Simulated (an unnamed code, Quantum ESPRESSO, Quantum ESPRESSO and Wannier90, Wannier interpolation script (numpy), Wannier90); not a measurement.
## Spin Hall response of W

How well does W turn a charge current into a spin current?

Program: Quantum ESPRESSO and Wannier90. Level of theory: PBE, plane waves, spinors with spin–orbit coupling; Wannier interpolation. Results are calculated unless marked as measured.

### 1. Set-up

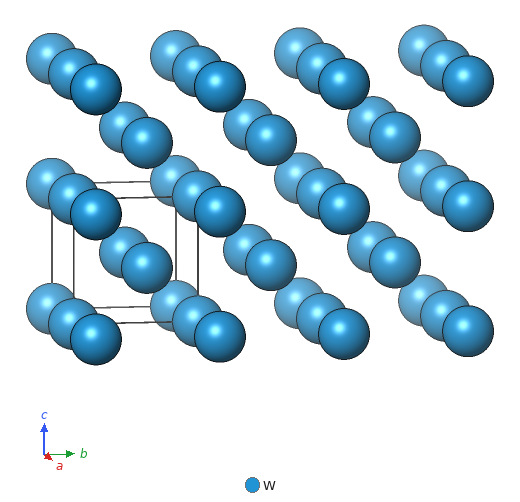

The starting structure, seen slightly off an axis (tungsten blue). 2×3×2 cells are drawn. This picture shows the conventional cell, with its axes. Some periodic images of atoms are drawn too.

Structure file:

```cif
data_structure
_symmetry_space_group_name_H-M 'Im-3m'
_symmetry_Int_Tables_number 229
_cell_length_a 3.1647
_cell_length_b 3.1647
_cell_length_c 3.1647
_cell_angle_alpha 90.000
_cell_angle_beta 90.000
_cell_angle_gamma 90.000
_cell_volume 31.70
loop_
_atom_site_label
_atom_site_type_symbol
_atom_site_symmetry_multiplicity
_atom_site_Wyckoff_symbol
_atom_site_fract_x
_atom_site_fract_y
_atom_site_fract_z
_atom_site_occupancy
W1 W 2 a 0.00000 0.00000 0.00000 1
```

The cell is taken from the Crystallography Open Database. 

### 2. SCF on spinors

Without spin–orbit coupling the spin Hall conductivity of a non-magnetic crystal vanishes, so the run uses two-component states. It also sets the energy scale for the windows of the Wannier step.

scf.in reads:

```
&control
  calculation = 'scf', prefix = 'w', outdir = './tmp', pseudo_dir = './pseudo'
/
&system
  ibrav = 0, nat = 1, ntyp = 1
  ecutwfc = 63
  occupations = 'smearing', smearing = 'fd', degauss = 0.003675
  nbnd = 29
  noncolin = .true., lspinorb = .true.
/
&electrons
  conv_thr = 1e-09, mixing_beta = 0.4, mixing_mode = 'plain', electron_maxstep = 100
/
CELL_PARAMETERS angstrom
 -1.58234500 1.58234500 1.58234500
 1.58234500 -1.58234500 1.58234500
 1.58234500 1.58234500 -1.58234500
ATOMIC_SPECIES
 W 1.0 W.upf
ATOMIC_POSITIONS crystal
 W 0.00000000 0.00000000 0.00000000
K_POINTS automatic
 9 9 9 0 0 0
```

Started as:

```
$ OMP_NUM_THREADS=1 mpirun -n 4 pw.x -nk 4 -in scf.in > scf.out
```

What it wrote:

```text
[excerpt: banner, timings and solver notes left out]
Program PWSCF v.7.5 starts
     bravais-lattice index     =            0
     lattice parameter (alat)  =       5.1792  a.u.
     unit-cell volume          =     106.9449 (a.u.)^3
     number of atoms/cell      =            1
     number of atomic types    =            1
     number of electrons       =        14.00
     number of Kohn-Sham states=           29
     kinetic-energy cutoff     =      63.0000  Ry
     charge density cutoff     =     252.0000  Ry
     scf convergence threshold =      1.0E-09
     mixing beta               =       0.4000
     number of iterations used =            8  plain     mixing
     Exchange-correlation= PBE
                           (   1   4   3   4   0   0   0)
     Non magnetic calculation with spin-orbit
     celldm(1)=   5.179176  celldm(2)=   0.000000  celldm(3)=   0.000000
     celldm(4)=   0.000000  celldm(5)=   0.000000  celldm(6)=   0.000000
     crystal axes: (cart. coord. in units of alat)
               a(1) = (  -0.577350   0.577350   0.577350 )
               a(2) = (   0.577350  -0.577350   0.577350 )
               a(3) = (   0.577350   0.577350  -0.577350 )
     reciprocal axes: (cart. coord. in units 2 pi/alat)
               b(1) = ( -0.000000  0.866025  0.866025 )
               b(2) = (  0.866025 -0.000000  0.866025 )
               b(3) = (  0.866025  0.866025  0.000000 )
     PseudoPot. # 1 for W  read from file:
     ./pseudo/W.upf
     Pseudo is Norm-conserving + core correction, Zval = 14.0
     Generated using ONCVPSP code by D. R. Hamann
     atomic species   valence    mass     pseudopotential
     W                14.00     1.00000     W ( 1.00)
     48 Sym. Ops., with inversion, found
   Cartesian axes
     site n.     atom                  positions (alat units)
         1        W      tau(   1) = (   0.0000000   0.0000000   0.0000000  )
     number of k points=    35  Fermi-Dirac smearing, width (Ry)=  0.0037
                       cart. coord. in units 2pi/alat
        k(    1) = (   0.0000000   0.0000000   0.0000000), wk =   0.0013717
        k(    2) = (   0.0962250   0.0962250   0.0000000), wk =   0.0164609
        k(    3) = (   0.1924501   0.1924501   0.0000000), wk =   0.0164609
        k(    4) = (   0.2886751   0.2886751   0.0000000), wk =   0.0164609
        k(    5) = (   0.3849002   0.3849002   0.0000000), wk =   0.0164609
        k(    6) = (   0.1924501   0.0962250   0.0962250), wk =   0.0329218
        k(    7) = (   0.2886751   0.1924501   0.0962250), wk =   0.0658436
        k(    8) = (   0.3849002   0.2886751   0.0962250), wk =   0.0658436
[... cut ...]
    26.9778  26.9778  31.3535  31.3535  32.2615  32.2615  35.2067  35.2067
    41.9508  41.9508  43.2323  43.2323  46.0331
          k =-0.0000-0.0000 0.5774 (   884 PWs)   bands (ev):
   -51.2072 -51.2072 -22.8285 -22.8285 -13.2726 -13.2726 -13.1147 -13.1147
    18.0362  18.0362  18.1026  18.1026  23.0875  23.0875  23.7672  23.7672
    25.6535  25.6535  26.6553  26.6553  36.9465  36.9465  38.5783  38.5783
    38.8724  38.8724  44.1376  44.1376  47.9845
          k = 0.0000-0.0962 0.6736 (   898 PWs)   bands (ev):
   -51.1829 -51.1829 -22.8827 -22.8827 -13.3924 -13.3924 -13.1854 -13.1854
    17.4734  17.4734  17.7546  17.7546  23.5880  23.5880  24.3283  24.3283
    27.4905  27.4905  29.0721  29.0721  33.4967  33.4967  35.2601  35.2601
    41.3046  41.3046  44.3310  44.3310  45.4642
          k =-0.7698-0.0962-0.0962 (   895 PWs)   bands (ev):
   -51.1713 -51.1713 -22.9068 -22.9068 -13.4154 -13.4154 -13.2476 -13.2476
    17.2731  17.2731  17.3238  17.3238  23.7799  23.7799  26.7054  26.7054
    26.7195  26.7195  31.0608  31.0608  32.5073  32.5073  32.7073  32.7073
    41.8042  41.8042  44.5341  44.5355  44.6233
          k = 0.0000 0.0000 0.7698 (   880 PWs)   bands (ev):
   -51.1603 -51.1603 -22.9288 -22.9288 -13.3821 -13.3821 -13.3578 -13.3578
    16.8777  16.8777  16.9566  16.9566  26.1370  26.1370  26.7871  26.7871
    27.5955  27.5955  29.4788  29.4788  31.8689  31.8689  33.0054  33.0054
    39.6884  39.6884  45.1694  45.1694  45.5828
     the Fermi energy is    22.6628 ev
!    total energy              =    -152.00260004 Ry
     estimated scf accuracy    <          1.5E-11 Ry
     smearing contrib. (-TS)   =      -0.00064733 Ry
     internal energy E=F+TS    =    -152.00195271 Ry
     The total energy is F=E-TS. E is the sum of the following terms:
     one-electron contribution =     -15.53135310 Ry
     hartree contribution      =      16.06481787 Ry
     xc contribution           =     -33.26411959 Ry
     ewald contribution        =    -119.27129789 Ry
     convergence has been achieved in   9 iterations
     XML data file, charge density, pseudopotentials, collected wavefunctions
     Called by init_run:
     Called by electrons:
     Called by c_bands:
     Called by *egterg:
     Called by h_psi:
                                        0.00s GPU  (     373 calls)
     General routines
     Parallel routines
=------------------------------------------------------------------------------=
   JOB DONE.
=------------------------------------------------------------------------------=
=------------------------------------------------------------------------------=
   JOB DONE.
=------------------------------------------------------------------------------=
```

It took 18 s on 4 MPI ranks of Arm Neoverse N1, shared host; 73 s of CPU time.

This step gave:

```yaml
fermi_energy: 22.66 eV
```

The run, held to time reversal, converged; its Fermi energy lies at 22.66 eV on this program's zero.

### 3. States along a path

A path that lies mostly off the mesh serves as the test of the interpolation.

bands.in reads:

```
&control
  calculation = 'bands', prefix = 'w', outdir = './tmp', pseudo_dir = './pseudo', verbosity = 'low'
/
&system
  ibrav = 0, nat = 1, ntyp = 1
  ecutwfc = 63
  occupations = 'smearing', smearing = 'fd', degauss = 0.003675
  nbnd = 29
  noncolin = .true., lspinorb = .true.
/
&electrons
  conv_thr = 1e-09, mixing_beta = 0.4, mixing_mode = 'plain', electron_maxstep = 100, diago_full_acc = .true.
/
CELL_PARAMETERS angstrom
 -1.58234500 1.58234500 1.58234500
 1.58234500 -1.58234500 1.58234500
 1.58234500 1.58234500 -1.58234500
ATOMIC_SPECIES
 W 1.0 W.upf
ATOMIC_POSITIONS crystal
 W 0.00000000 0.00000000 0.00000000
K_POINTS crystal_b
6
 0.00000000 0.00000000 0.00000000 10
 0.50000000 -0.50000000 0.50000000 10
 0.00000000 -0.00000000 0.50000000 10
 0.00000000 0.00000000 0.00000000 10
 0.25000000 0.25000000 0.25000000 10
 0.50000000 -0.50000000 0.50000000 10
```

Started as:

```
$ OMP_NUM_THREADS=1 mpirun -n 4 pw.x -nk 4 -in bands.in > bands.out
```

What it wrote:

```text
[excerpt: banner, timings and solver notes left out]
[banner, memory and clock lines left out]
     bravais-lattice index     =            0
     lattice parameter (alat)  =       5.1792  a.u.
     unit-cell volume          =     106.9449 (a.u.)^3
     number of atoms/cell      =            1
     number of atomic types    =            1
     number of electrons       =        14.00
     number of Kohn-Sham states=           29
     kinetic-energy cutoff     =      63.0000  Ry
     charge density cutoff     =     252.0000  Ry
     Exchange-correlation= PBE
[...]
27.7263  27.7263  29.8001  29.8001  31.8666  31.8666  32.0082  32.0082
    39.4301  39.4301  45.4908  45.4908  45.5193
          k = 0.0000 0.8660 0.0000 (   904 PWs)   bands (ev):
   -51.1541 -51.1541 -22.9415 -22.9415 -13.3913 -13.3913 -13.3913 -13.3913
    16.7214  16.7214  16.7214  16.7214  27.5258  27.5258  27.5258  27.5258
    28.2505  28.2505  28.9965  28.9965  31.5846  31.5846  31.5846  31.5846
    38.7107  38.7107  45.7922  45.7922  45.7922
     XML data file, pseudopotentials, collected wavefunctions
                                        0.00s GPU  (     578 calls)
                                        0.00s GPU  (     578 calls)
```

Elapsed: 20 s, on 4 MPI ranks.

### 4. States on the Wannier mesh

This interface needs every point of a uniform mesh, without symmetry, and many empty states for the outer window.

nscf.in reads:

```
&control
  calculation = 'nscf', prefix = 'w', outdir = './tmp', pseudo_dir = './pseudo', verbosity = 'low'
/
&system
  ibrav = 0, nat = 1, ntyp = 1
  ecutwfc = 63
  occupations = 'smearing', smearing = 'fd', degauss = 0.003675
  nbnd = 46
  noncolin = .true., lspinorb = .true.
  nosym = .true., noinv = .true.
/
&electrons
  conv_thr = 1e-09, mixing_beta = 0.4, mixing_mode = 'plain', electron_maxstep = 100, diago_full_acc = .true.
/
CELL_PARAMETERS angstrom
 -1.58234500 1.58234500 1.58234500
 1.58234500 -1.58234500 1.58234500
 1.58234500 1.58234500 -1.58234500
ATOMIC_SPECIES
 W 1.0 W.upf
ATOMIC_POSITIONS crystal
 W 0.00000000 0.00000000 0.00000000
K_POINTS crystal
216
 0.0000000000 0.0000000000 0.0000000000 0.00462963
 0.0000000000 0.0000000000 0.1666666667 0.00462963
 0.0000000000 0.0000000000 0.3333333333 0.00462963
 ... (the rest of the uniform mesh)
```

Started as:

```
$ OMP_NUM_THREADS=1 mpirun -n 4 pw.x -nk 4 -in nscf.in > nscf.out
```

What it wrote:

```text
[excerpt: banner, timings and solver notes left out]
[banner, memory and clock lines left out]
     bravais-lattice index     =            0
     lattice parameter (alat)  =       5.1792  a.u.
     unit-cell volume          =     106.9449 (a.u.)^3
     number of atoms/cell      =            1
     number of atomic types    =            1
     number of electrons       =        14.00
     number of Kohn-Sham states=           46
     kinetic-energy cutoff     =      63.0000  Ry
     charge density cutoff     =     252.0000  Ry
[...]
Dense  grid:     7155 G-vectors     FFT dimensions: (  27,  27,  27)
     The potential is recalculated from file :
     ./tmp/w.save/charge-density
     Starting wfcs are   20 randomized atomic wfcs +   26 random wfcs
     Band Structure Calculation
     End of band structure calculation
     Number of k-points >= 100: set verbosity='high' to print the bands.
     the Fermi energy is    22.7843 ev
     (compare with:    22.6628 eV, computed in scf)
     XML data file, pseudopotentials, collected wavefunctions
                                        0.00s GPU  (    2651 calls)
                                        0.00s GPU  (    2651 calls)
```

The job ended after 2.8 min (4 MPI ranks).

### 5. The interface to Wannier90

Overlaps between neighbouring points give spreads and the position operator; the spin matrices serve the spin current.

pw2wan.in reads:

```
&inputpp
  outdir = './tmp', prefix = 'w', seedname = 'w'
  write_mmn = .true., write_amn = .true., write_spn = .true., spn_formatted = .true.
/
```

Started as:

```
$ OMP_NUM_THREADS=1 mpirun -n 4 pw2wannier90.x -in pw2wan.in > pw2wannier90.out
```

What it wrote:

```text
[excerpt: banner, timings and solver notes left out]
[banner, memory and clock lines left out]
     Reading nscf_save data
     ./tmp/w.save/
     IMPORTANT: XC functional enforced from input :
     Exchange-correlation= PBE
                           (   1   4   3   4   0   0   0)
     Any further DFT definition will be discarded
     Please, verify this is what you really want
     Reading collected, re-writing distributed wavefunctions
      Spin CASE ( non-collinear )
  Wannier mode is: standalone
  -----------------
  *** Reading nnkp
  -----------------
[...]
0.000000    0.000000    0.000000  1  1  1    1.000000
[... cut ...]
  *** Compute  A projections
  Number of local k points =      216
  AMN calculated
  ---------------
  *** Compute  M
  ---------------
  Number of local k points =      216
  MMN calculated
  ------------------
  *** Compute  Spin
  ------------------
  Number of local k points =      216
  SPIN calculated
  *** Orbital terms are not computed
  *** SHC terms are not computed
  ----------------
  *** Write bands
  ----------------
  *** Plot info is not printed
  *** Parity info is not printed
  ------------
  *** Stop pp
  ------------
     Internal routines:
     Internal routines:
```

The job ended after 36 s (4 MPI ranks).

### 6. Wannier90

The subspace is chosen for smoothness across the zone with the frozen states kept; with no localisation steps the functions are the projections of the trial orbitals on that subspace.

w.win reads:

```
num_wann = 18
num_bands = 38
exclude_bands = 1-8
dis_win_max = 64.8
dis_froz_max = 25.66
dis_num_iter = 40
dis_conv_tol = 1e-7
dis_mix_ratio = 0.8
num_iter = 0
conv_tol = 1e-6
conv_window = 4
num_print_cycles = 50
guiding_centres = true
spinors = true
spn_formatted = true
write_u_matrices = true
begin projections
f=0.000000,0.000000,0.000000:s;p;d
end projections
begin unit_cell_cart
ang
 -1.58234500 1.58234500 1.58234500
 1.58234500 -1.58234500 1.58234500
 1.58234500 1.58234500 -1.58234500
end unit_cell_cart
begin atoms_frac
W 0.00000000 0.00000000 0.00000000
end atoms_frac
mp_grid = 6 6 6
begin kpoints
 0.0000000000 0.0000000000 0.0000000000
 0.0000000000 0.0000000000 0.1666666667
 0.0000000000 0.0000000000 0.3333333333
 ... (the rest of the uniform mesh)
end kpoints
```

Started as:

```
$ OMP_NUM_THREADS=1 mpirun -n 4 wannier90.x w > wannier90.out
```

What it wrote:

```text
[excerpt: banners, tables of k-points and intermediate centres left out]
                                    SYSTEM
                                    ------
                              Lattice Vectors (Ang)
                    a_1    -1.582345   1.582345   1.582345
                    a_2     1.582345  -1.582345   1.582345
                    a_3     1.582345   1.582345  -1.582345
                   Unit Cell Volume:      15.84760  (Ang^3)
                        Reciprocal-Space Vectors (Ang^-1)
                    b_1     0.000000   1.985403   1.985403
                    b_2     1.985403   0.000000   1.985403
                    b_3     1.985403   1.985403   0.000000
 *----------------------------------------------------------------------------*
 |   Site       Fractional Coordinate          Cartesian Coordinate (Ang)     |
 +----------------------------------------------------------------------------+
 | w    1   0.00000   0.00000   0.00000   |    0.00000   0.00000   0.00000    |
 *----------------------------------------------------------------------------*
                                ------------
                                K-POINT GRID
                                ------------
[... cut ...]
 Final State
  WF centre and spread    1  (  0.000000, -0.000000, -0.000000 )     2.10177681
  WF centre and spread    2  (  0.000000,  0.000000,  0.000000 )     2.10177681
  WF centre and spread    3  (  0.000000, -0.000000, -0.000000 )     2.26612443
  WF centre and spread    4  ( -0.000000,  0.000000,  0.000000 )     2.26612443
  WF centre and spread    5  (  0.000000, -0.000000, -0.000000 )     2.26623290
  WF centre and spread    6  (  0.000000,  0.000000, -0.000000 )     2.26623290
  WF centre and spread    7  ( -0.000000,  0.000000, -0.000000 )     2.26623290
  WF centre and spread    8  (  0.000000, -0.000000,  0.000000 )     2.26623290
  WF centre and spread    9  (  0.000000,  0.000000,  0.000000 )     1.16642727
  WF centre and spread   10  ( -0.000000, -0.000000, -0.000000 )     1.16642727
  WF centre and spread   11  (  0.000000, -0.000000, -0.000000 )     1.01160161
  WF centre and spread   12  ( -0.000000,  0.000000,  0.000000 )     1.01160161
  WF centre and spread   13  ( -0.000000, -0.000000, -0.000000 )     1.01160161
  WF centre and spread   14  ( -0.000000,  0.000000, -0.000000 )     1.01160161
  WF centre and spread   15  ( -0.000000,  0.000000, -0.000000 )     1.16642976
  WF centre and spread   16  ( -0.000000,  0.000000, -0.000000 )     1.16642976
  WF centre and spread   17  ( -0.000000,  0.000000, -0.000000 )     1.01160277
  WF centre and spread   18  (  0.000000, -0.000000,  0.000000 )     1.01160277
  Sum of centres and spreads (  0.000000,  0.000000,  0.000000 )    28.53606013
         Spreads (Ang^2)       Omega I      =    16.694801829
        ================       Omega D      =     0.002885652
                               Omega OD     =    11.838372649
    Final Spread (Ang^2)       Omega Total  =    28.536060129
 Writing checkpoint file w.chk... done
 *---------------------------------------------------------------------------*
 |                               PLOTTING                                    |
 *---------------------------------------------------------------------------*
 *===========================================================================*
 *===========================================================================*
 All done: wannier90 exiting
```

Hardware: 4 MPI ranks.

Wannier90's subspace iteration was stopped at its cap, which is common practice; the check of the interpolation is the first test of the model.

This step gave:

- gauge-invariant spread: 16.69 Å²
- diagonal spread: 0.002886 Å²
- off-diagonal spread: 11.84 Å²
- total spread: 28.54 Å²

(Part 1 of 3 ends here.)

[Logs and program files are shortened in this print: banners, set-up blocks, solver, clock and traceback lines can be left out without a mark of their own.]

[Logs are printed without paths, hosts, clocks, repeated set-up lines and the standing remarks that a program may print on its own settings, such as how far it seeks lower states.]

[Hosts, paths, dates, database ids (printed as entryN), source tags and the programs' standing remarks are cut or masked in the printed files.]

[Where a cell is said to come from a database of computed structures, the database is the Materials Project.]

[Lattice constants of own cells that a recipe calls measured were typed without a cited source.]
